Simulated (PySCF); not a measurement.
# Cyclobutanone (C4H6O): spin-spin couplings and electronic excitations at several levels of theory

How much do the spin-spin couplings and electronic excitations of Cyclobutanone (C4H6O) (`O=C1CCC1`) depend on the level of theory, and what does each level cost?

Programs: PySCF 2.14.0, with density-fitted response routines of our own. Each step states its level of theory. These are calculated values for one molecule in the gas phase, unless marked as measured. Atoms count from 0, in the outputs and in this text.

**What was measured.**

NIST CCCBDB Release 22 (SRD 101), experimental dipoles reports, for the gas: dipole moment 2.99 D.

The runs below are set against these values where they give the same quantity.

### Step 1. The molecule as given

11 atoms, charge 0, multiplicity 1; geometry from: MMFF94s.

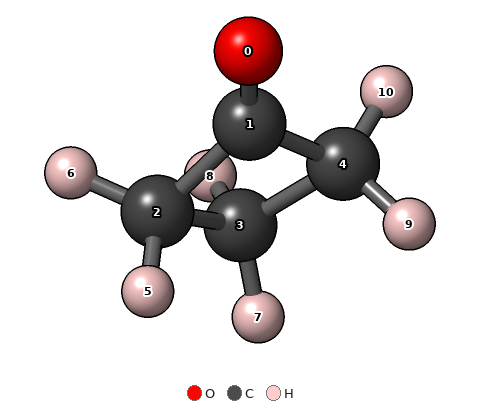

As it starts; oxygen red, carbon dark grey, hydrogen pink, atoms numbered.

### Step 2. Optimising the geometry at PBE0-D3(BJ)/def2-SVP

Job settings and geometry (Å):

```
{"job": {"xc": "PBE0", "basis": "def2-SVP", "d3": "d3bj", "grid": 1, "kind": "geom"}, "charge": 0, "multiplicity": 1}
O      2.243849    -0.407140    -0.643826
C      1.115659    -0.171397    -0.269259
C      0.118934     0.977561    -0.518704
C     -0.970667     0.048951     0.070123
C      0.106967    -0.909350     0.632824
H      0.336070     1.868534     0.076624
H     -0.014295     1.244918    -1.568691
H     -1.612020     0.513654     0.824927
H     -1.609063    -0.412309    -0.692339
H      0.319213    -0.789304     1.698628
H     -0.034648    -1.964117     0.389693
```

Standard output:

```text
step   0  E = -230.79795654  max force = 0.031135
step   1  E = -230.79983199  max force = 0.008347
step   2  E = -230.80038144  max force = 0.004662
step   3  E = -230.80048643  max force = 0.002059
step   4  E = -230.80053740  max force = 0.001142
step   5  E = -230.80056118  max force = 0.000453
step   6  E = -230.80056388  max force = 0.000211
optimisation converged
```

Wall time 23 s (1 thread, shared host).

Step by step:

| step | energy from step 0 (eV) | largest force component (eV/Å) |
| --- | --- | --- |
| 0 | 0.0000 | 1.6010 |
| 1 | -0.0510 | 0.4292 |
| 2 | -0.0660 | 0.2397 |
| 3 | -0.0688 | 0.1059 |
| 4 | -0.0702 | 0.0587 |
| 5 | -0.0709 | 0.0233 |
| 6 | -0.0709 | 0.0109 |

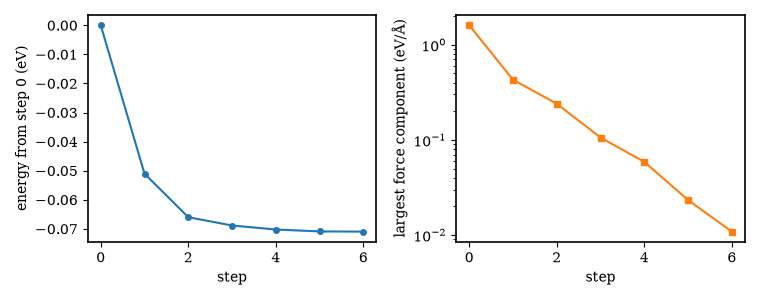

Energy and force, step by step.

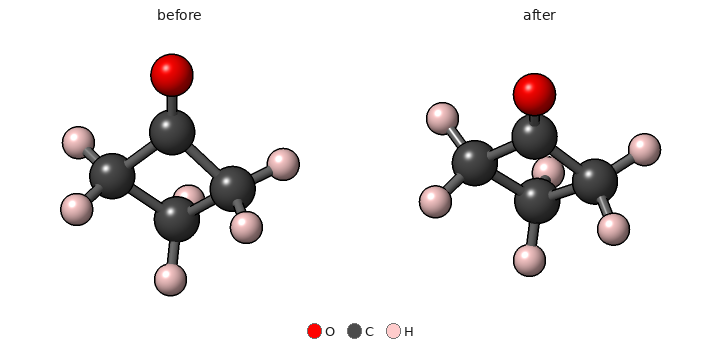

Before and after, at one scale.

Close pairs (by a distance rule), those that changed most:

| bond | before (Å) | after (Å) | change (Å) |
| --- | --- | --- | --- |
| O0–C1 | 1.212 | 1.194 | -0.017 |
| C1–C2 | 1.541 | 1.527 | -0.014 |
| C1–C4 | 1.541 | 1.527 | -0.014 |
| C2–H6 | 1.092 | 1.101 | +0.010 |
| C4–H10 | 1.092 | 1.101 | +0.010 |
| C2–H5 | 1.093 | 1.102 | +0.009 |
| C4–H9 | 1.093 | 1.102 | +0.009 |
| C3–H7 | 1.094 | 1.098 | +0.004 |

The next job starts from the end point, and lists it.

| at the end point | value |
| --- | --- |
| point group (found at 0.08 Å tolerance) | Cs |
| rotational constants (GHz, main isotopes) | 10.877, 4.843, 3.592 |
| dipole moment (D) | 2.74 |

### Step 3. Indirect couplings: B3LYP/6-31G*

Job settings and geometry (Å):

```
{"job": {"kind": "j", "xc": "B3LYP", "basis": "6-31G*"}, "charge": 0, "multiplicity": 1}
O      2.339650    -0.170652     0.042534
C      1.150189    -0.061999     0.056149
C      0.173399     0.948570    -0.541501
C     -0.979685     0.002583    -0.128475
C      0.016116    -0.914933     0.621192
H      0.197273     1.910634    -0.003767
H      0.313635     1.155597    -1.613940
H     -1.765540     0.455193     0.490751
H     -1.456692    -0.492221    -0.985855
H     -0.036362    -0.853045     1.720599
H      0.048023    -1.979731     0.342304
```

Level: B3LYP/6-31G* indirect spin-spin coupling, non-relativistic, gas phase.

Standard output:

```text
coarse grid: 9152 points
cycle   1  E = -231.1283933598  dE =  6.831e-01  |g| = 8.028e-01  |ddm| = 3.102e+00
cycle   2  E = -230.6951724700  dE =  4.332e-01  |g| = 1.676e+00  |ddm| = 2.480e+00
cycle   3  E = -231.2532868918  dE = -5.581e-01  |g| = 2.081e-01  |ddm| = 1.885e+00
cycle   4  E = -231.2635351916  dE = -1.025e-02  |g| = 5.770e-02  |ddm| = 2.463e-01
cycle   5  E = -231.2643146319  dE = -7.794e-04  |g| = 9.365e-03  |ddm| = 5.349e-02
cycle   6  E = -231.2643319965  dE = -1.736e-05  |g| = 3.530e-03  |ddm| = 9.536e-03
cycle   7  E = -231.2643349018  dE = -2.905e-06  |g| = 6.866e-04  |ddm| = 4.709e-03
final grid: 88272 points
cycle   8  E = -231.2238873259  dE = -1.092e-05  |g| = 6.017e-03  |ddm| = 1.771e-02
cycle   9  E = -231.2238681021  dE =  1.922e-05  |g| = 1.138e-02  |ddm| = 1.413e-02
cycle  10  E = -231.2238954669  dE = -2.736e-05  |g| = 1.764e-03  |ddm| = 9.499e-03
cycle  11  E = -231.2238961048  dE = -6.380e-07  |g| = 1.073e-04  |ddm| = 1.580e-03
cycle  12  E = -231.2238961072  dE = -2.317e-09  |g| = 3.890e-05  |ddm| = 1.455e-04
cycle  13  E = -231.2238961075  dE = -3.311e-10  |g| = 1.374e-05  |ddm| = 5.208e-05
converged SCF energy = -231.2238961075

Indirect spin-spin couplings (Hz)
  i      j    bonds     total        FC       PSO       DSO        SD
  0 O    1 C    1     10.787    -6.037    16.909    -0.085         -
  0 O    2 C    2     -1.320    -2.588     1.219     0.049         -
  0 O    3 C    3     -1.849    -2.280     0.364     0.066         -
  0 O    4 C    2     -1.321    -2.588     1.218     0.049         -
  0 O    5 H    3     -2.170    -2.374     0.036     0.169         -
  0 O    6 H    3     -1.525    -1.749     0.087     0.138         -
  0 O    8 H    4      0.300    -0.176     0.253     0.223         -
  0 O    9 H    3     -2.169    -2.373     0.035     0.169         -
  0 O   10 H    3     -1.523    -1.747     0.086     0.138         -
  1 C    2 C    1     43.297    43.970    -0.945     0.272         -
  1 C    3 C    2     -6.993    -6.940    -0.136     0.083         -
  1 C    4 C    1     43.306    43.978    -0.943     0.272         -
  1 C    5 H    2     -5.620    -5.768     0.126     0.022         -
  1 C    6 H    2     -5.686    -5.738     0.091    -0.039         -
  1 C    7 H    3      7.247     7.565    -0.005    -0.314         -
  1 C    8 H    3      2.560     2.780    -0.044    -0.176         -
  1 C    9 H    2     -5.611    -5.759     0.126     0.022         -
  1 C   10 H    2     -5.674    -5.727     0.092    -0.039         -
  2 C    3 C    1     45.021    44.301     0.523     0.197         -
  2 C    4 C    2     10.385    10.578    -0.211     0.017         -
  2 C    5 H    1    151.284   149.687     0.722     0.876         -
  2 C    6 H    1    152.004   150.508     0.634     0.862         -
  2 C    7 H    2     -2.225    -2.252     0.245    -0.217         -
  2 C    8 H    2     -2.641    -2.690     0.229    -0.180         -
  2 C    9 H    3      1.401     1.598     0.122    -0.320         -
  2 C   10 H    3      4.921     5.158     0.208    -0.445         -
  3 C    4 C    1     44.988    44.268     0.524     0.197         -
  3 C    5 H    2     -3.405    -3.507     0.309    -0.208         -
  3 C    6 H    2     -2.079    -2.138     0.310    -0.250         -
  3 C    7 H    1    153.749   152.295     0.635     0.819         -
  3 C    8 H    1    153.272   151.773     0.667     0.832         -
  3 C    9 H    2     -3.410    -3.512     0.309    -0.208         -
  3 C   10 H    2     -2.087    -2.147     0.309    -0.250         -
  4 C    5 H    3      1.401     1.598     0.122    -0.320         -
  4 C    6 H    3      4.915     5.152     0.208    -0.445         -
  4 C    7 H    2     -2.224    -2.251     0.245    -0.217         -
  4 C    8 H    2     -2.640    -2.689     0.229    -0.180         -
  4 C    9 H    1    151.284   149.687     0.721     0.875         -
  4 C   10 H    1    152.010   150.515     0.633     0.862         -
  5 H    6 H    2    -20.496   -19.661     1.291    -2.126         -
  5 H    7 H    3     10.480    10.615    -0.110    -0.026         -
  5 H    8 H    3      6.838     7.835     1.394    -2.391         -
  5 H    9 H    4      1.901     2.267     0.319    -0.684         -
  5 H   10 H    4     -4.502    -3.588     1.351    -2.265         -
  6 H    7 H    3      3.604     4.498     1.171    -2.064         -
  6 H    8 H    3      9.506     9.651    -0.113    -0.032         -
  6 H    9 H    4     -4.501    -3.587     1.351    -2.265         -
  6 H   10 H    4      4.459     5.079     0.832    -1.452         -
  7 H    8 H    2    -14.560   -13.600     1.317    -2.277         -
  7 H    9 H    3     10.476    10.611    -0.110    -0.025         -
  7 H   10 H    3      3.599     4.493     1.170    -2.063         -
  8 H    9 H    3      6.834     7.831     1.394    -2.391         -
  8 H   10 H    3      9.503     9.647    -0.114    -0.031         -
  9 H   10 H    2    -20.493   -19.658     1.291    -2.127         -
```

Wall time 4.9 s (1 thread, shared host).

This basis has no tight s functions, so the Fermi-contact terms are rough.

A choice of the couplings up to four bonds, sorted by the number of bonds, with means over like pairs; isotopes 13C, 1H, 17O:

| pair | bonds | J (Hz) | Fermi contact (Hz) | dihedral (°) | measured size |
| --- | --- | --- | --- | --- | --- |
| C3–H7 | 1 | 153.5 | 152.0 | – | – |
| C2–H5 | 1 | 151.6 | 150.1 | – | – |
| C2–C3 | 1 | 45.0 | 44.3 | – | 28.5 |
| C1–C2 | 1 | 43.3 | 44.0 | – | 29.7 |
| O0–C1 | 1 | 10.8 | -6.0 | – | – |
| H5–H6 | 2 | -20.5 | -19.7 | – | – |
| H7–H8 | 2 | -14.6 | -13.6 | – | – |
| C2–C4 | 2 | 10.4 | 10.6 | – | 9.5 |
| C1–C3 | 2 | -7.0 | -6.9 | – | – |
| C1–H5 | 2 | -5.6 | -5.7 | – | – |
| C3–H5 | 2 | -2.7 | -2.8 | – | – |
| C2–H7 | 2 | -2.4 | -2.5 | – | – |
| O0–C2 | 2 | -1.3 | -2.6 | – | – |
| H5–H7 | 3 | 10.0 | 10.1 | 12 | – |
| H5–H8 | 3 | 5.2 | 6.2 | – | – |
| C1–H7 | 3 | 4.9 | 5.2 | – | – |
| C2–H9 | 3 | 3.2 | 3.4 | – | – |
| O0–C3 | 3 | -1.8 | -2.3 | – | – |
| O0–H5 | 3 | -1.8 | -2.1 | – | – |
| H5–H10 | 4 | -4.5 | -3.6 | – | – |
| H5–H9 | 4 | 3.2 | 3.7 | – | – |

Where two rows join the same classes of atoms, they are the two kinds of pair (J and J′ of an AA′XX′ pattern), each a mean over its own pairs alone.

Measured values: liquid or solution; F. J. Weigert, PhD thesis, Caltech 1968 (Carbon-13 magnetic resonance spectroscopy).

The spin-dipole term was not solved, so all couplings lack that part.

The response was solved for the nuclei of C, H alone, so couplings that need other nuclei can be missing.

Quadrupole couplings from the field gradients of the same density:

| atom | isotope | eQq/h (MHz) | η |
| --- | --- | --- | --- |
| O0 | 17O | 10.4 | 0.44 |

### Step 4. Ultraviolet spectrum: HF/def2-SVPD

Settings changed since step 3:

```diff
@@ -1,2 +1,2 @@
-{"job": {"kind": "j", "xc": "B3LYP", "basis": "6-31G*"}, "charge": 0, "multiplicity": 1}
+{"job": {"kind": "uv", "xc": "HF", "basis": "def2-SVPD", "ip": true}, "charge": 0, "multiplicity": 1}
 O      2.339650    -0.170652     0.042534
```

Method: TDDFT HF/def2-SVPD, vertical, gas phase, core orbitals frozen in the response.

Standard output:

```text
final grid: 88272 points
cycle   1  E = -229.4971681822  dE =  1.124e+00  |g| = 7.281e-01  |ddm| = 3.946e+00
cycle   2  E = -229.5670677327  dE = -6.990e-02  |g| = 5.966e-01  |ddm| = 1.326e+00
cycle   3  E = -229.6335030480  dE = -6.644e-02  |g| = 7.048e-02  |ddm| = 6.897e-01
cycle   4  E = -229.6358301126  dE = -2.327e-03  |g| = 1.781e-02  |ddm| = 1.822e-01
cycle   5  E = -229.6360230409  dE = -1.929e-04  |g| = 8.153e-03  |ddm| = 5.412e-02
cycle   6  E = -229.6360716612  dE = -4.862e-05  |g| = 3.414e-03  |ddm| = 3.073e-02
cycle   7  E = -229.6360792411  dE = -7.580e-06  |g| = 9.229e-04  |ddm| = 1.058e-02
cycle   8  E = -229.6360798214  dE = -5.803e-07  |g| = 1.457e-04  |ddm| = 2.834e-03
cycle   9  E = -229.6360798349  dE = -1.352e-08  |g| = 5.379e-05  |ddm| = 5.075e-04
cycle  10  E = -229.6360798361  dE = -1.163e-09  |g| = 1.175e-05  |ddm| = 1.573e-04
cycle  11  E = -229.6360798361  dE = -7.174e-11  |g| = 1.799e-06  |ddm| = 4.676e-05
converged SCF energy = -229.6360798361

Static polarisability (au): isotropic 45.969, principal 38.306 47.439 52.164

Singlet excitations
state   eV       nm        f      main configurations
  1   4.8454    255.9   0.00001   H->L+2 0.61, H->L+5 0.21
  2   8.7216    142.2   0.04536   H->L 0.47, H->L+1 0.38
  3   9.1851    135.0   0.08133   H-3->L+2 0.38, H-1->L+2 0.18, H-3->L+5 0.08
  4   9.2964    133.4   0.10465   H-1->L+2 0.28, H-3->L+2 0.19, H-4->L+2 0.10
  5   9.5477    129.9   0.00871   H-2->L+2 0.25, H->L+1 0.14, H-6->L+2 0.11
  6   9.6196    128.9   0.01230   H->L 0.29, H->L+1 0.24, H-2->L+2 0.10
  7  10.0341    123.6   0.04304   H->L+3 0.77, H-1->L+2 0.12
  8  10.1806    121.8   0.00175   H->L+5 0.36, H-2->L+2 0.35, H->L+2 0.11
  9  10.4322    118.8   0.00250   H-1->L 0.72
 10  10.7557    115.3   0.02677   H-2->L 0.70, H->L+4 0.10

Triplet excitations (Tamm-Dancoff, eV): 4.3076 5.6453 8.4876 8.4939
Vertical ionisation energy (delta-SCF) = 8.4673 eV
```

It took 6.2 s on 1 thread, shared host.

Frontier orbitals and where they lie:

| orbital | eV | atoms |
| --- | --- | --- |
| HOMO−3 | -13.98 | C3 33 %, C2 14 %, C4 14 % |
| HOMO−2 | -13.41 | C3 32 %, C4 23 %, C2 23 % |
| HOMO−1 | -13.06 | O0 28 %, C3 13 %, C2 10 % |
| HOMO | -10.98 | O0 45 %, C1 17 %, C2 15 % |
| LUMO | 2.66 | C3 22 %, C4 13 %, C2 12 % |
| LUMO+1 | 3.16 | C1 20 %, O0 14 %, C3 13 % |
| LUMO+2 | 3.26 | C1 22 %, O0 22 %, C4 10 % |

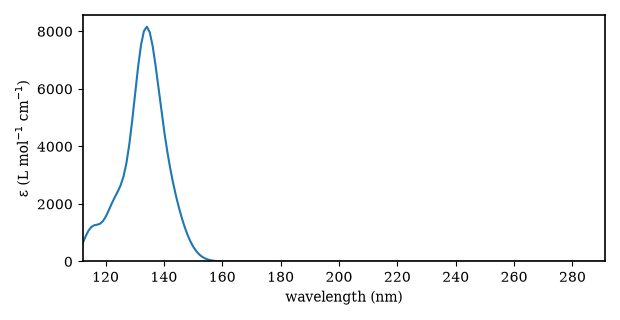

Absorption spectrum: each of the 10 states is a Gaussian band of 0.4 eV half-width at 1/e. Beyond the last state computed it falls off for lack of states.

Further results of this job:

| property | computed | measured |
| --- | --- | --- |
| dipole moment (D) | 3.51 | 2.99 |
| polarisability (Å³) | 6.81 | – |
| HOMO–LUMO gap (eV) | 13.65 | – |
| −ε(HOMO) (eV) | 10.98 | – |

Measured: gas; NIST CCCBDB Release 22 (SRD 101), experimental dipoles.

### Step 5. Ultraviolet spectrum: LDA/def2-SVPD

Settings changed since step 4:

```diff
@@ -1,2 +1,2 @@
-{"job": {"kind": "uv", "xc": "HF", "basis": "def2-SVPD", "ip": true}, "charge": 0, "multiplicity": 1}
+{"job": {"kind": "uv", "xc": "LDA", "basis": "def2-SVPD", "ip": true}, "charge": 0, "multiplicity": 1}
 O      2.339650    -0.170652     0.042534
```

Level: TDDFT LDA/def2-SVPD, vertical, gas phase, core orbitals frozen in the response.

Standard output:

```text
coarse grid: 9152 points
cycle   1  E = -228.8878112361  dE =  5.191e-01  |g| = 8.015e-01  |ddm| = 4.566e+00
cycle   2  E = -228.0755185871  dE =  8.123e-01  |g| = 2.074e+00  |ddm| = 4.702e+00
cycle   3  E = -228.9950927880  dE = -9.196e-01  |g| = 3.752e-01  |ddm| = 4.257e+00
cycle   4  E = -229.0276449515  dE = -3.255e-02  |g| = 8.809e-02  |ddm| = 4.754e-01
cycle   5  E = -229.0294469013  dE = -1.802e-03  |g| = 1.527e-02  |ddm| = 1.513e-01
cycle   6  E = -229.0294983646  dE = -5.146e-05  |g| = 5.705e-03  |ddm| = 3.899e-02
cycle   7  E = -229.0295060466  dE = -7.682e-06  |g| = 1.256e-03  |ddm| = 8.821e-03
final grid: 88272 points
cycle   8  E = -229.0932778727  dE = -3.669e-05  |g| = 4.141e-03  |ddm| = 1.261e-01
cycle   9  E = -229.0932591631  dE =  1.871e-05  |g| = 1.028e-02  |ddm| = 1.447e-02
cycle  10  E = -229.0932810022  dE = -2.184e-05  |g| = 2.002e-03  |ddm| = 1.039e-02
cycle  11  E = -229.0932818383  dE = -8.361e-07  |g| = 1.256e-04  |ddm| = 1.993e-03
cycle  12  E = -229.0932818415  dE = -3.224e-09  |g| = 4.748e-05  |ddm| = 3.104e-04
cycle  13  E = -229.0932818421  dE = -5.783e-10  |g| = 1.974e-05  |ddm| = 1.148e-04
converged SCF energy = -229.0932818421

Static polarisability (au): isotropic 51.722, principal 41.585 55.017 58.564

Singlet excitations
state   eV       nm        f      main configurations
  1   4.0428    306.7   0.00000   H->L 1.00
  2   5.8139    213.3   0.03040   H->L+1 1.00
  3   6.5219    190.1   0.00161   H->L+2 1.00
  4   6.5988    187.9   0.00341   H-1->L 0.70, H->L+3 0.24
  5   6.6217    187.2   0.00057   H-2->L 0.99
  6   6.8622    180.7   0.01288   H->L+3 0.65, H-3->L 0.16, H-1->L 0.14
  7   6.9737    177.8   0.01318   H-3->L 0.82, H->L+3 0.09
  8   7.1025    174.6   0.00036   H->L+4 0.99
  9   7.6892    161.2   0.05834   H->L+5 0.97
 10   8.1889    151.4   0.00097   H-1->L+1 0.99

Triplet excitations (Tamm-Dancoff, eV): 3.5812 5.7520 5.8576 6.4253
Vertical ionisation energy (delta-SCF) = 9.5595 eV
Vertical electron affinity (delta-SCF) = -0.9315 eV
```

Wall time 31 s (1 thread, shared host).

Key values: HOMO -5.89 eV, LUMO -2.10 eV; lowest singlet 4.04 eV.

### Step 6. TDDFT and polarisability: PBE/def2-SVPD

Settings changed since step 5:

```diff
@@ -1,2 +1,2 @@
-{"job": {"kind": "uv", "xc": "LDA", "basis": "def2-SVPD", "ip": true}, "charge": 0, "multiplicity": 1}
+{"job": {"kind": "uv", "xc": "PBE", "basis": "def2-SVPD", "ip": true}, "charge": 0, "multiplicity": 1}
 O      2.339650    -0.170652     0.042534
```

With the program's defaults for keys left out, this is: TDDFT PBE/def2-SVPD, vertical, gas phase, core orbitals frozen in the response.

Standard output:

```text
coarse grid: 9152 points
cycle   1  E = -230.5963627637  dE =  5.287e-01  |g| = 7.942e-01  |ddm| = 4.378e+00
cycle   2  E = -229.7764103772  dE =  8.200e-01  |g| = 2.077e+00  |ddm| = 5.256e+00
cycle   3  E = -230.7032370571  dE = -9.268e-01  |g| = 3.512e-01  |ddm| = 4.819e+00
cycle   4  E = -230.7319134661  dE = -2.868e-02  |g| = 9.256e-02  |ddm| = 4.711e-01
cycle   5  E = -230.7339400942  dE = -2.027e-03  |g| = 1.520e-02  |ddm| = 1.429e-01
cycle   6  E = -230.7339933415  dE = -5.325e-05  |g| = 5.282e-03  |ddm| = 3.941e-02
cycle   7  E = -230.7339997266  dE = -6.385e-06  |g| = 1.345e-03  |ddm| = 8.200e-03
final grid: 88272 points
cycle   8  E = -230.7902212066  dE =  2.871e-05  |g| = 2.034e-02  |ddm| = 1.305e-01
cycle   9  E = -230.7895963109  dE =  6.249e-04  |g| = 5.905e-02  |ddm| = 7.042e-02
cycle  10  E = -230.7903018816  dE = -7.056e-04  |g| = 4.804e-03  |ddm| = 5.510e-02
cycle  11  E = -230.7903072749  dE = -5.393e-06  |g| = 4.589e-04  |ddm| = 5.079e-03
cycle  12  E = -230.7903073305  dE = -5.556e-08  |g| = 7.887e-05  |ddm| = 1.309e-03
cycle  13  E = -230.7903073318  dE = -1.322e-09  |g| = 3.218e-05  |ddm| = 1.682e-04
cycle  14  E = -230.7903073321  dE = -2.486e-10  |g| = 7.282e-06  |ddm| = 5.428e-05
converged SCF energy = -230.7903073321

Static polarisability (au): isotropic 51.252, principal 41.168 54.529 58.059

Singlet excitations
state   eV       nm        f      main configurations
  1   4.0754    304.2   0.00000   H->L 1.00
  2   5.7540    215.5   0.03238   H->L+1 1.00
  3   6.4474    192.3   0.00354   H->L+2 1.00
  4   6.6317    187.0   0.00044   H->L+3 0.76, H-1->L 0.23
  5   6.6910    185.3   0.00051   H-2->L 0.99
  6   6.9063    179.5   0.01638   H-1->L 0.56, H->L+3 0.20, H-3->L 0.14
  7   7.0245    176.5   0.01203   H-3->L 0.85, H-1->L 0.08
  8   7.0414    176.1   0.00026   H->L+4 0.99
  9   7.6164    162.8   0.04980   H->L+5 0.98
 10   8.1289    152.5   0.00852   H->L+6 0.91

Triplet excitations (Tamm-Dancoff, eV): 3.5381 5.6721 5.8297 6.3448
Vertical ionisation energy (delta-SCF) = 9.3459 eV
Vertical electron affinity (delta-SCF) = -1.0670 eV
```

It took 54 s on 1 thread, shared host.

Key values: HOMO -5.75 eV, LUMO -1.89 eV; lowest singlet 4.08 eV.

### Step 7. TDDFT and polarisability: B3LYP/def2-SVPD

Settings changed since step 6:

```diff
@@ -1,2 +1,2 @@
-{"job": {"kind": "uv", "xc": "PBE", "basis": "def2-SVPD", "ip": true}, "charge": 0, "multiplicity": 1}
+{"job": {"kind": "uv", "xc": "B3LYP", "basis": "def2-SVPD", "ip": true}, "charge": 0, "multiplicity": 1}
 O      2.339650    -0.170652     0.042534
```

With the program's defaults for keys left out, this is: TDDFT B3LYP/def2-SVPD, vertical, gas phase, core orbitals frozen in the response.

Standard output:

```text
coarse grid: 9152 points
cycle   1  E = -230.9012031613  dE =  6.328e-01  |g| = 7.640e-01  |ddm| = 4.375e+00
cycle   2  E = -230.4498209104  dE =  4.514e-01  |g| = 1.685e+00  |ddm| = 2.598e+00
cycle   3  E = -231.0154903008  dE = -5.657e-01  |g| = 1.850e-01  |ddm| = 2.000e+00
cycle   4  E = -231.0232833157  dE = -7.793e-03  |g| = 6.252e-02  |ddm| = 2.689e-01
cycle   5  E = -231.0242258223  dE = -9.425e-04  |g| = 7.110e-03  |ddm| = 8.472e-02
cycle   6  E = -231.0242352307  dE = -9.408e-06  |g| = 2.825e-03  |ddm| = 1.456e-02
final grid: 88272 points
cycle   7  E = -231.0756596474  dE = -2.034e-05  |g| = 8.136e-03  |ddm| = 1.002e-01
cycle   8  E = -231.0756184892  dE =  4.116e-05  |g| = 1.646e-02  |ddm| = 2.424e-02
cycle   9  E = -231.0756732710  dE = -5.478e-05  |g| = 1.964e-03  |ddm| = 1.566e-02
cycle  10  E = -231.0756741037  dE = -8.327e-07  |g| = 8.054e-05  |ddm| = 2.029e-03
cycle  11  E = -231.0756741053  dE = -1.625e-09  |g| = 2.397e-05  |ddm| = 3.372e-04
cycle  12  E = -231.0756741054  dE = -1.172e-10  |g| = 9.952e-06  |ddm| = 7.428e-05
converged SCF energy = -231.0756741054

Static polarisability (au): isotropic 49.654, principal 40.403 52.275 56.285

Singlet excitations
state   eV       nm        f      main configurations
  1   4.2433    292.2   0.00000   H->L 0.99
  2   6.4960    190.9   0.03850   H->L+1 0.97
  3   7.1488    173.4   0.00045   H->L+2 0.96
  4   7.3613    168.4   0.00013   H->L+3 0.81, H-1->L 0.18
  5   7.3848    167.9   0.00056   H-2->L 0.99
  6   7.5795    163.6   0.00304   H-3->L 0.98
  7   7.7653    159.7   0.03933   H-1->L 0.75, H->L+3 0.17
  8   7.7735    159.5   0.00039   H->L+4 0.97
  9   8.3417    148.6   0.05171   H->L+5 0.98
 10   8.7531    141.6   0.02008   H->L+6 0.95

Triplet excitations (Tamm-Dancoff, eV): 3.7191 5.9804 6.4061 7.0447
Vertical ionisation energy (delta-SCF) = 9.5565 eV
```

It took 27 s on 1 thread, shared host.

In short: HOMO -7.03 eV, LUMO -1.04 eV; lowest singlet 4.24 eV.

[end of part 1 of 2]
